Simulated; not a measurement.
**Angle-resolved view of monolayer PtTeSe**

How far below the vacuum do the levels of monolayer PtTeSe lie, and where along the normal do they sit? Spin–orbit coupling is left out of the bands unless a step names it.

Calculated with an electronic-structure code; DFT, LDA, plane-wave PAW, default files, scalar-relativistic.

### 1. The starting structure

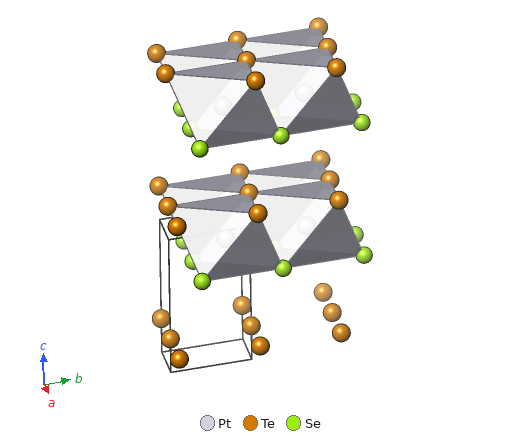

The starting structure, seen slightly off an axis (platinum light grey, tellurium orange, selenium green). 2×2×2 cells are drawn. Bonds to atoms that aren't drawn are left out. Some periodic images of atoms are drawn too.

### 2. The crystal that the slab is cut from

The crystal itself, as given and without relaxation, is the reference for what the surface changes.

input.yaml reads:

```yaml
crystal:
  lattice:
    - [3.9076674072, 0.0, 0.0]
    - [-1.9538337036, 3.3841392442, 0.0]
    - [0.0, 0.0, 5.34241448]
  atoms:
    - { symbol: Pt, position: [0.3333333333, 0.6666666667, 0.99248566] }
    - { symbol: Te, position: [0.0, 0.0, 0.25261467] }
    - { symbol: Se, position: [0.6666666667, 0.3333333333, 0.75489867] }
kpoints:
  mp_grid: { grid: [12, 12, 8] }
scf:
  occupations: { method: fermi_dirac, width: 0.05 }
  n_extra_bands: 12
hamiltonian:
  xc: lda
  pseudopotentials: { kind: paw }
output:
  forces: true
  stress: true
  efg: { contact_densities: true }
  dos:
    projected: true
    de: 0.05
    e_range: [-30, 12]
    nscf_kmesh: { grid: [18, 18, 10] }
```

Launch:

```sh
$ dft run input.yaml --threads 2 --pin off --max-ram 4096MiB --backend cpu --events-out ev --progress --plain --runs-dir out
```

Numbers of over 12 decimals in the logs are rounded to 6 here.

Log:

```text
scf.n_extra_bands = 12 over 25 filled bands (N_el = 50.0): the run solves 37 bands
Te, Pt: output.efg is read without spin–orbit coupling, which moves field gradients at and beside such atoms by some per cent and up to a factor of two; PAW files take it under magnetization.noncollinear and magnetization.spin_orbit
Engine: dft, x86_64-unknown-linux-gnu
Pseudopotentials: kind: paw
Pseudopotential: Pt, paw, valence charge 18, recommended cutoff 420 eV (normal), Pt.paw
Pseudopotential: Te, paw, valence charge 16, recommended cutoff 420 eV (normal), Te.paw
Pseudopotential: Se, paw, valence charge 16, recommended cutoff 420 eV (normal), Se.paw
Functional definition: SPW92
  exchange = slater_x
  correlation = pw_c
Crystal: 3 atoms, lattice volume = 70.649 Å³
Basis set: ecut = 420 eV, 1397 PW (Γ)
Bands: 37, of which v1, the nominal top of the filled ones, is band 25 counted from 1 (24 counted from 0)
Symmetry: 6 space group operations
Space group: P3m1 (ITA 156), of the structure as read, at distance tolerance 4.1e-5 Å
k-points: 131 of 1152 (time reversal used)
Non-local potential: Pt, projectors of the file, l = 0: 3, l = 1: 2, l = 2: 2, l = 3: 1
Non-local potential: Te, projectors of the file, l = 0: 2, l = 1: 2, l = 2: 2, l = 3: 2
Non-local potential: Se, projectors of the file, l = 0: 2, l = 1: 2, l = 2: 3, l = 3: 1
PAW form: soft (Blöchl's): semilocal exchange-correlation on the pseudo side does not see the compensation charge
PAW frozen core: Pt, regenerated for the run's functional, and the local potential with it (the file was generated under x = pbe(κ = 0.804, μ = 0.219515), c = pbe(β = 0.066725))
PAW frozen core: Te, regenerated for the run's functional, and the local potential with it (the file was generated under x = pbe(κ = 0.804, μ = 0.219515), c = pbe(β = 0.066725))
PAW frozen core: Se, regenerated for the run's functional, and the local potential with it (the file was generated under x = pbe(κ = 0.804, μ = 0.219515), c = pbe(β = 0.066725))
PAW one-centre angular grid: Pt, 590 points (default); XC on 64 Gauss nodes
PAW one-centre angular grid: Te, 590 points (default); XC on 64 Gauss nodes
PAW one-centre angular grid: Se, 590 points (default); XC on 64 Gauss nodes
Initial density: superposition of atomic densities (neutral atoms: chi_scale 0, normalization atom), corrected by the library's trained network
Initial wavefunctions: pseudopotential atomic-orbital guess
Functional: x = slater, c = lda
SCF iter   1: F=—  HF=-24456.582220 eV  |F-HF|=—  |Δ(HF+E_count)|=         —  Δρ=5.32e-3  dr2=1.07e-2  ethr=1.77e-3  ⟨swp⟩=6.2  Hψ=21480  notcnv=0  defer=274
preconditioner: auto → LDOS  [metal: Δε(μ)=0.053 eV  Ē_g=13.183 eV  σ=0.050 eV  W_gap=0.26  n_scr=22 (ndim 8)  ℏωp=20.7 eV  f_vac=0.031  D(μ)=1.01/eV (n_scr^D=2)  β→1.0]
SCF iter   2: F=—  HF=-24456.580421 eV  |F-HF|=—  |Δ(HF+E_count)|=   1.80e-3  Δρ=2.21e-3  dr2=4.89e-3  ethr=2.15e-5  ⟨swp⟩=2.0  Hψ=9668  notcnv=0  defer=549
SCF iter   3: F=—  HF=-24456.578736 eV  |F-HF|=—  |Δ(HF+E_count)|=   1.69e-3  Δρ=6.97e-4  dr2=6.05e-4  ethr=9.79e-6  ⟨swp⟩=2.1  Hψ=7644  notcnv=0  defer=549
SCF iter   4: F=—  HF=-24456.578536 eV  |F-HF|=—  |Δ(HF+E_count)|=   2.00e-4  Δρ=1.06e-4  dr2=7.96e-6  ethr=1.21e-6  ⟨swp⟩=2.0  Hψ=6376  notcnv=0  defer=549
SCF iter   5: F=—  HF=-24456.578533 eV  |F-HF|=—  |Δ(HF+E_count)|=   2.99e-6  Δρ=2.48e-5  dr2=4.98e-7  ethr=1.59e-8  ⟨swp⟩=2.0  Hψ=6413  notcnv=0  defer=549
SCF iter   6: F=-24456.578533 eV  HF=-24456.578533 eV  |F-HF|=2.20e-8  |Δ(HF+E_count)|=   4.39e-8  Δρ=6.25e-6  dr2=3.74e-8  ethr=2.00e-10  ⟨swp⟩=11.2  Hψ=27231  notcnv=0
SCF 1 converged in 6 iterations: F = -24456.578533 eV  dr2 = 3.74e-8
  greatest PAW one-centre occupation: 1.000 electrons in one spin orbital (limit 2), on the Se atom at site 2 (counted from 0), in its partial waves of l = 2
NSCF: frozen V_eff on 330 k-points
SCF converged after 6 iterations
Free energy (F): -24456.578533 eV
Harris-Foulkes:  -24456.578533 eV  (|F-HF|=2.20e-8)
Internal energy: -24456.570136 eV  (E = F + TS)
E sigma→0 (E₀):  -24456.574334 eV
Entropy (-TS):   -0.008397 eV (-2.799 meV/atom)
Fermi energy:    12.210581 eV
--- Per-component energies (eV) ---
  E_band       = -886.060271
  E_kinetic    = 938.685691
  E_local      = -5940.736124  (includes V_loc(G=0)·N_el)
  E_nonlocal   = -686.447793
  E_hartree    = 2887.435412
  E_xc         = -487.893318
  E_vxc        = -506.198417  (∫ρ·V_xc dr)
  E_paw        = -15515.761242  (= ΣΔE_a)
  E_vpaw       = -466.232267  (= ΣTr[D̂ρ^β])
  E_aug_tail   = -0.000620  (compensation charges beyond the density's cutoff)
  E_ewald      = -5655.212035
  E_core_change = 3.359893  (= ΣΔE_core)
  E_smearing   = -0.008397  (= −TS)
  E_closure    = -0.000000  (closes the sum)
  Σ components = -24456.578533   (vs F -24456.578533, Δ=0.00e0)
--- Forces (eV/Å), atoms counted from 1 ---
  atom   1  Pt    -0.00000000     0.00000000    -0.07477337
  atom   2  Te    -0.00000000    -0.00000000    -0.17286042
  atom   3  Se     0.00000000     0.00000000     0.24768971
  max |Σ_I F_I| component: 5.59e-5 eV/Å
--- Stress (GPa, compression-positive) ---
       -4.343133       0.000000       0.000000
       -0.000000      -4.343133      -0.000000
       -0.000000      -0.000000      -4.981273
  P = ⅓ Tr σ = -4.5558 GPa (-45.558 kbar)
--- PAW observables at the nuclei: V_zz in 10²¹ V/m², potentials from the cell's mean, atoms counted from 1 ---
  atom   1  Pt V_zz =    +8.342857   η = 0.0000   by run symmetry: allowed
            electrostatic potential = -16114.637727 V   contact ρ = 12038608.197989 e/Å³
  atom   2  Te V_zz =    -5.852929   η = 0.0000   by run symmetry: allowed
            electrostatic potential = -8650.719454 V   contact ρ = 1462983.282314 e/Å³
  atom   3  Se V_zz =    -0.894377   η = 0.0000   by run symmetry: allowed
            electrostatic potential = -4714.745564 V   contact ρ = 261639.086758 e/Å³
--- Band table (eV; the first three rows and the last of 131) ---
  k-point 0: bands = [... 21 lower, 9.7037, 11.5196, 11.5196, 12.9525, 13.6876, 13.6876, 15.2248, 16.5294, ... 8 higher]
  k-point 1: bands = [... 21 lower, 9.7023, 11.4496, 11.4496, 12.5416, 13.8012, 13.8012, 15.4540, 16.7840, ... 8 higher]
  k-point 2: bands = [... 21 lower, 9.6894, 11.2976, 11.2976, 11.7178, 14.0702, 14.0702, 15.8996, 17.3570, ... 8 higher]
  k-point 130: bands = [... 21 lower, 8.3495, 8.8879, 9.7639, 9.8628, 13.8365, 14.4685, 17.7625, 18.4247, ... 8 higher]
```

Elapsed: 96 s, on 2 threads of AMD EPYC 7R43, shared host; peak memory 0.71 GiB; 3.1 min of CPU time.

Reading the cycles: dr2 is the Hartree energy of the density residual (eV), the measure of convergence; HF is the Harris–Foulkes estimate of the energy, which meets the free energy F at convergence.

Numbers from this step:

| Quantity | Value |
| --- | --- |
| free energy | -24456.5785 eV |
| energy at zero smearing | -24456.5743 eV |
| smearing term TS | 0.008397 eV |
| Fermi energy | 12.21 eV |
| symmetry operations | 6 |
| pressure | -4.556 GPa |
| zero of energy | Fermi level |
| share of occupied states in no projected shell | 0.0099 of the occupied states in the window |
| DOS at the Fermi level | 0.8534 states/eV/cell |

The spectra weight each projected shell by its atomic cross section (Dirac–Hartree–Slater) and angular factor, for unpolarised light with the analyser at 54.7° from the beam. Broadening, on top of any smearing of the DOS itself: a Gaussian of 0.3 eV and a Lorentzian of 0.1 eV plus 0.03 times the binding energy (full widths), Fermi edge at 300 K. Curves are cut 10 eV under the photon energy, above any shell that the free atom's threshold puts out of reach, or at the lower edge of the window: 16.1 eV at 100 eV, 16.1 eV at 1486.7 eV, 16.1 eV at 2984.3 eV and 16.1 eV at 5414.7 eV. Dipole terms alone, which is rough above 3 keV; no background, satellites or final-state effects.

How the area divides among the shells (%):

| shell | 100 eV | 1486.7 eV | 2984.3 eV | 5414.7 eV |
| --- | --- | --- | --- | --- |
| Pt 6s | 0.4 | 0.8 | 1.0 | 1.5 |
| Pt 5d | 76.8 | 67.7 | 67.2 | 62.5 |
| Te 5s | 4.5 | 5.5 | 6.6 | 9.1 |
| Te 5p | 4.5 | 8.5 | 9.0 | 9.9 |
| Se 4s | 7.0 | 7.1 | 7.9 | 9.9 |
| Se 4p | 6.6 | 10.4 | 8.2 | 6.9 |

At this lattice the functional leaves a pressure of -4.6 GPa, which narrows the bands against the functional's own equilibrium. At the Fermi level the DOS is 0.85 states/eV a cell, and on the broadened curves Te 5p holds 37 % of the total there.

### 3. Relaxation

System of this step: TePtSe. The cell holds 3 atoms: 1 Te, 1 Pt and 1 Se. Cell: a = 3.908 Å, b = 3.908 Å, c = 17.659 Å, α = 90.0°, β = 90.0°, γ = 120.0°. It derives from TePtSe. How the cell was made: sheets cut from a layered crystal; 1 sheet. Regions: L1, 1 atom (1 Te); L2, 1 atom (1 Pt); L3, 1 atom (1 Se). Vacuum lies along c.

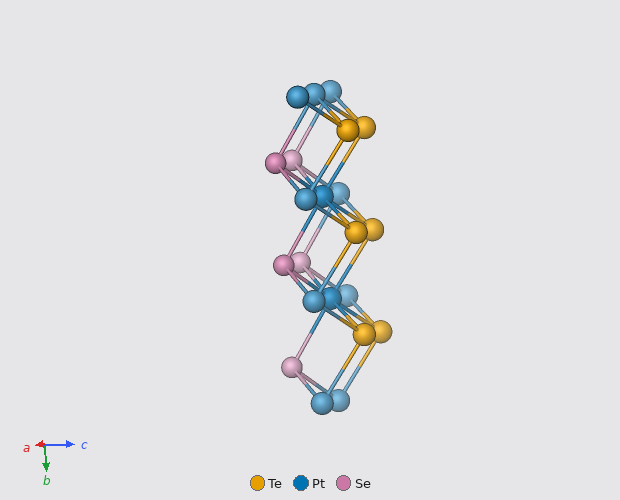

The cell of this step (tellurium orange, platinum blue, selenium pink). 1×2×1 cells are drawn. Some periodic images of atoms are drawn too.

The cut or typed positions aren't at rest, and spectra shift with geometry, so the relaxation comes first. A dipole correction cancels the field between unlike faces. A dispersion term is on. Its parameters are those fitted for PBE, a rough choice beside LDA, which binds strongly by itself.

input.yaml reads:

```yaml
crystal:
  lattice:
    - [3.907667407, 0.0, 0.0]
    - [-1.953833704, 3.384139244, 0.0]
    - [0.0, 0.0, 17.6590051653]
  atoms:
    - { symbol: Te, position: [0.0, 0.0, 0.575287513] }
    - { symbol: Pt, position: [0.333333333, 0.666666667, 0.496590159] }
    - { symbol: Se, position: [0.666666667, 0.333333333, 0.424712487] }
kpoints:
  mp_grid: { grid: [12, 12, 1] }
scf:
  occupations: { method: fermi_dirac, width: 0.05 }
  n_extra_bands: 8
hamiltonian:
  xc: lda
  pseudopotentials: { kind: paw }
  dispersion: d3bj
output:
  forces: true
  write_potential: true
  volumetric_format: []
efield:
  axis: 3
  dipole_correction: true
relax:
  f_tol: 0.03
  max_steps: 45
```

Log:

```text
Warning: the engine holds no damping parameters fitted to this dispersion correction and functional, so the run takes those fitted to pbe (hamiltonian.dispersion, under Limitations)
[...]
Crystal: 3 atoms, lattice volume = 233.524 Å³
Basis set: ecut = 420 eV, 4643 PW (Γ)
Bands: 33, of which v1, the nominal top of the filled ones, is band 25 counted from 1 (24 counted from 0)
Symmetry: 6 space group operations
[...]
k-points: 19 of 144 (time reversal used)
[...]
SCF iter   1: F=—  HF=-24457.149499 eV  |F-HF|=—  |Δ(HF+E_count)|=         —  Δρ=3.23e-3  dr2=2.74e-2  ethr=1.77e-3  p=0.059 e·Å  D=4.54e-2 V/Å  ΔV_dip=-0.80 eV  dr2_dipole=3.27e-3  V_vac-E_F(+/−)=4.68/5.48 eV  ⟨swp⟩=8.8  Hψ=3168  notcnv=0  defer=10
efield: sawtooth ramp at fractional position 0.9500 (placed from the atoms, in the widest stretch of the axis that holds none; the zero of the levels goes with the place), width 0.1000; the density the first Hamiltonian is built on has a dipole p = 0.059 e·Å; the dipole correction subtracts the counter field D = 4.54e-2 V/Å, which shifts the + side's vacuum level by -0.80 eV against the − side's; the planar-averaged density in the ramp window peaks in size at 4.4e-5 e/Å³
[...]
SCF iter   2: F=—  HF=-24457.150141 eV  |F-HF|=—  |Δ(HF+E_count)|=   6.42e-4  Δρ=2.18e-3  dr2=5.94e-2  ethr=5.47e-5  p=0.040 e·Å  D=3.06e-2 V/Å  ΔV_dip=-0.54 eV  dr2_dipole=1.63e-2  V_vac-E_F(+/−)=4.80/5.34 eV  ⟨swp⟩=2.4  Hψ=1079  notcnv=0  defer=30
[...]
SCF iter   6: F=-24457.143777 eV  HF=-24457.143777 eV  |F-HF|=4.97e-7  |Δ(HF+E_count)|=   4.15e-6  Δρ=5.44e-5  dr2=3.86e-6  ethr=4.50e-8  p=0.057 e·Å  D=4.40e-2 V/Å  ΔV_dip=-0.78 eV  dr2_dipole=4.88e-8  V_vac-E_F(+/−)=4.62/5.40 eV  ⟨swp⟩=10.7  Hψ=4919  notcnv=0
SCF 1 converged in 6 iterations: F = -24457.143777 eV  dr2 = 3.86e-6
[...]
relax step   1: F+E_penalty+E_count = -24457.14377717 eV  Δ(F+E_penalty+E_count) = +0.000e0 eV  max|allowed force component| = 6.972e-1 eV/Å  Δτ_max = 0.0000 Å  (6 SCF iters, dr2 threshold 2.25e-5 eV, accepted)
[...]
iter 1 solved again at ethr=1.04e-4 eV; its pass at ethr=3.10e-3 eV (dr2=5.22e-2 eV) is discarded
SCF iter   1: F=—  HF=-24456.994317 eV  |F-HF|=—  |Δ(HF+E_count)|=         —  Δρ=6.22e-3  dr2=5.07e-2  ethr=1.04e-4  p=0.057 e·Å  D=4.40e-2 V/Å  ΔV_dip=-0.78 eV  dr2_dipole=1.21e-3  V_vac-E_F(+/−)=4.35/5.13 eV  ⟨swp⟩=1.7  Hψ=3087  notcnv=0  defer=32
efield: sawtooth ramp at fractional position 0.9500 (handed on by an earlier solve), width 0.1000; the density the first Hamiltonian is built on has a dipole p = 0.057 e·Å; the dipole correction subtracts the counter field D = 4.40e-2 V/Å, which shifts the + side's vacuum level by -0.78 eV against the − side's; the planar-averaged density in the ramp window peaks in size at 6.9e-6 e/Å³
[...]
SCF iter   2: F=—  HF=-24456.982292 eV  |F-HF|=—  |Δ(HF+E_count)|=   1.20e-2  Δρ=3.23e-3  dr2=1.42e-2  ethr=1.01e-4  p=0.044 e·Å  D=3.37e-2 V/Å  ΔV_dip=-0.60 eV  dr2_dipole=9.42e-4  V_vac-E_F(+/−)=4.53/5.12 eV  ⟨swp⟩=2.4  Hψ=903  notcnv=0  defer=32
[...]
SCF iter   6: F=-24456.979617 eV  HF=-24456.979615 eV  |F-HF|=2.31e-6  |Δ(HF+E_count)|=   2.07e-5  Δρ=6.98e-5  dr2=1.07e-5  ethr=6.08e-8  p=0.048 e·Å  D=3.69e-2 V/Å  ΔV_dip=-0.65 eV  dr2_dipole=5.67e-8  V_vac-E_F(+/−)=4.54/5.19 eV  ⟨swp⟩=11.3  Hψ=5120  notcnv=0
SCF 2 converged in 6 iterations: F = -24456.979617 eV  dr2 = 1.07e-5
  Residual-converged pass: ⟨swp⟩=1.0  Hψ=703  notcnv=0  max |occ|·‖R‖ = 7.0e-9 eV (tolerance 1.0e-8 eV)  dr2=1.07e-5  dr2_onsite=5.59e-7  max |Δocc| = 8.6e-14
relax step   2: F+E_penalty+E_count = -24456.97961745 eV  Δ(F+E_penalty+E_count) = +1.642e-1 eV  max|allowed force component| = 1.942e0 eV/Å  Δτ_max = 0.1950 Å  (6 SCF iters, dr2 threshold 3.04e-5 eV, rejected (line search))
SCF iter   1: F=—  HF=-24457.189237 eV  |F-HF|=—  |Δ(HF+E_count)|=         —  Δρ=4.33e-3  dr2=2.59e-2  ethr=4.55e-4  p=0.048 e·Å  D=3.69e-2 V/Å  ΔV_dip=-0.65 eV  dr2_dipole=1.45e-3  V_vac-E_F(+/−)=4.70/5.35 eV  ⟨swp⟩=7.2  Hψ=2320  notcnv=0  defer=32
[...]
SCF iter   8: F=-24457.182397 eV  HF=-24457.182397 eV  |F-HF|=2.10e-8  |Δ(HF+E_count)|=   2.96e-8  Δρ=4.42e-6  dr2=4.08e-8  ethr=2.00e-10  p=0.055 e·Å  D=4.27e-2 V/Å  ΔV_dip=-0.75 eV  dr2_dipole=1.68e-11  V_vac-E_F(+/−)=4.58/5.34 eV  ⟨swp⟩=9.0  Hψ=4364  notcnv=0
SCF 3 converged in 8 iterations: F = -24457.182397 eV  dr2 = 4.08e-8
relax step   3: F+E_penalty+E_count = -24457.18239681 eV  Δ(F+E_penalty+E_count) = -3.862e-2 eV  max|allowed force component| = 5.452e-2 eV/Å  Δτ_max = 0.0633 Å  (8 SCF iters, accepted)
SCF iter   1: F=—  HF=-24457.182506 eV  |F-HF|=—  |Δ(HF+E_count)|=         —  Δρ=1.47e-4  dr2=1.87e-5  ethr=2.53e-7  p=0.055 e·Å  D=4.27e-2 V/Å  ΔV_dip=-0.75 eV  dr2_dipole=4.53e-7  V_vac-E_F(+/−)=4.59/5.34 eV  ⟨swp⟩=3.9  Hψ=1722  notcnv=0  defer=32
[...]
SCF iter   5: F=-24457.182540 eV  HF=-24457.182540 eV  |F-HF|=1.05e-8  |Δ(HF+E_count)|=   2.23e-7  Δρ=5.11e-6  dr2=4.25e-8  ethr=2.00e-10  p=0.055 e·Å  D=4.28e-2 V/Å  ΔV_dip=-0.76 eV  dr2_dipole=1.48e-9  V_vac-E_F(+/−)=4.58/5.34 eV  ⟨swp⟩=9.3  Hψ=4288  notcnv=0
SCF 4 converged in 5 iterations: F = -24457.182540 eV  dr2 = 4.25e-8
relax step   4: F+E_penalty+E_count = -24457.18253986 eV  Δ(F+E_penalty+E_count) = -1.430e-4 eV  max|allowed force component| = 1.522e-2 eV/Å  Δτ_max = 0.0032 Å  (5 SCF iters, accepted)
NSCF: frozen V_eff on 19 k-points
the band table was solved once a step of the walk had ended and its energy, with any forces and stress, was formed, with the checks that follow a solve (3508 applications of the Hamiltonian). They found nothing against the state; the energy, forces and stress were not computed again (output.eigenvalues in the input reference)
WARN: The output density's exchange-correlation potential varies sharply where the density is thin. Do not read a vacuum level from v_tot or v_xc, or from such a field of the output density. On a cell that repeats whose density bears no net charge and no dipole along the vacuum's axis use v_es (v_loc + v_h of the components); under efield.dipole_correction with no amplitude use v_es + v_field, which holds any externa [...]
SCF converged after 5 iterations
Free energy (F): -24457.182540 eV
[...]
Internal energy: -24457.182528 eV  (E = F + TS)
E sigma→0 (E₀):  -24457.182534 eV
Entropy (-TS):   -0.000012 eV (-0.004 meV/atom)
Fermi energy:    0.206252 eV
Dipole field:    D = 0.042800 V/Å  (p = 0.055235 e·Å, saw-weighted, corrected)
Work function:   Φ+ = 4.5835 eV   Φ− = 5.3393 eV
Levels:          The Fermi level and band energies are counted from a zero that moves with the ramp; work functions are not
[...]
--- Forces (eV/Å), atoms counted from 1 ---
  atom   1  Te     0.00000000     0.00000000     0.00670060
  atom   2  Pt    -0.00000000    -0.00000000    -0.01521194
  atom   3  Se    -0.00000000     0.00000000     0.00854863
  max |Σ_I F_I| component: 3.73e-5 eV/Å
--- Band table (eV; the first three rows and the last of 19) ---
  k-point 0: bands = [... 21 lower, -1.8473, -0.8339, -0.4636, -0.4636, 2.4125, 2.4125, 3.5120, 4.5706, ... 4 higher]
  k-point 1: bands = [... 21 lower, -2.0392, -0.7754, -0.5479, -0.5026, 1.8763, 2.2901, 3.7916, 4.9011, ... 4 higher]
  k-point 2: bands = [... 21 lower, -2.4929, -0.9171, -0.6813, -0.3914, 0.9855, 2.0892, 4.3150, 4.8794, ... 4 higher]
  k-point 18: bands = [... 21 lower, -3.3285, -2.5117, -1.8085, -1.6368, 0.7898, 1.5072, 4.9249, 6.5806, ... 4 higher]
--- Relaxed structure (4 steps of the walk, 3 accepted, 0 SCFs on fresh bases) ---
  F+E_penalty+E_count = -24457.18253986 eV   max|allowed force component| = 1.522e-2 eV/Å
  atoms:
    - { symbol: Te, position: [1.1390388413421382e-18, -5.695194207439409e-19, 0.571882] }
    - { symbol: Pt, position: [0.333333, 0.666667, 0.496760] }
    - { symbol: Se, position: [0.666667, 0.333333, 0.427948] }
```

It took 45 s on 2 threads; peak memory 0.54 GiB; 86 s of CPU time.

Relaxation path:

| step | energy less that of the first step (eV) | largest force component (eV/Å) |
| --- | --- | --- |
| 1 | 0.0000 | 0.6972 |
| 2 | 0.1642 | 1.9423 |
| 3 | -0.0386 | 0.0545 |
| 4 | -0.0388 | 0.0152 |

Relaxation step 2 was tried and not accepted.

Forces are held to the 6 operations that the run works with; a distortion that breaks them can't arise in this run.

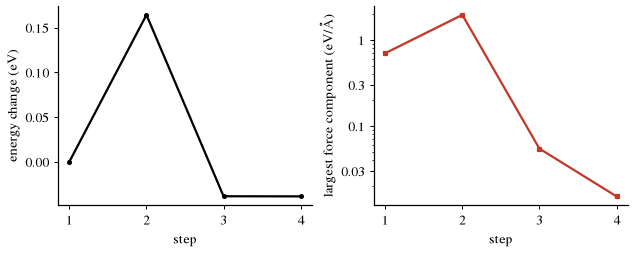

Energy and largest force along the relaxation.

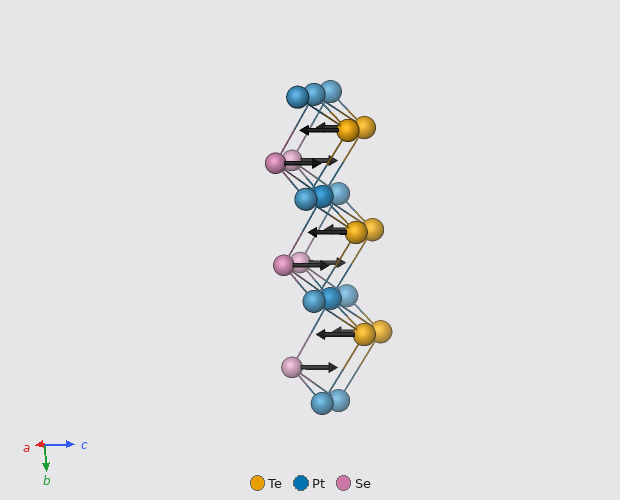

Displacements in the relaxation, exaggerated; the longest in the cell stands for 0.06 Å. 1×2×1 cells are drawn. Some periodic images of atoms are drawn too.

The atoms that moved most (Å):

```csv
atom,dx,dy,dz,length
Te1,0.000,0.000,-0.060,0.060
Se3,0.000,0.000,0.057,0.057
```

The relaxed structure:

```xyz
3
Lattice="3.9077 0.0000 0.0000 -1.9538 3.3841 0.0000 0.0000 0.0000 17.6590" Properties=species:S:1:pos:R:3
Te    0.0000    0.0000   10.0989
Pt    0.0000    2.2561    8.7723
Se    1.9538    1.1280    7.5571
```

This step gave:

```yaml
free_energy: -24457.1825 eV
fermi_energy: 0.2063 eV
gap_by_band_count: 0.9503 eV
work_function_upper_face: 4.583 eV
work_function_lower_face: 5.340 eV
```

The relaxation ends 13 meV an atom lower, with a largest force component of 0.015 eV/Å.

(Continued in part 2 of 3.)

[Logs are printed without paths, hosts, clocks, repeated set-up lines and the standing remarks that a program may print on its own settings, such as how far it seeks lower states.]

[Hosts, paths, dates, database ids (printed as entryN), source tags and the programs' standing remarks are cut or masked in the printed files.]

[Maps of the electrostatic potential energy from the program leave out the sawtooth potential of an applied field or a dipole correction, so their vacuum need not be flat; work functions include it.]
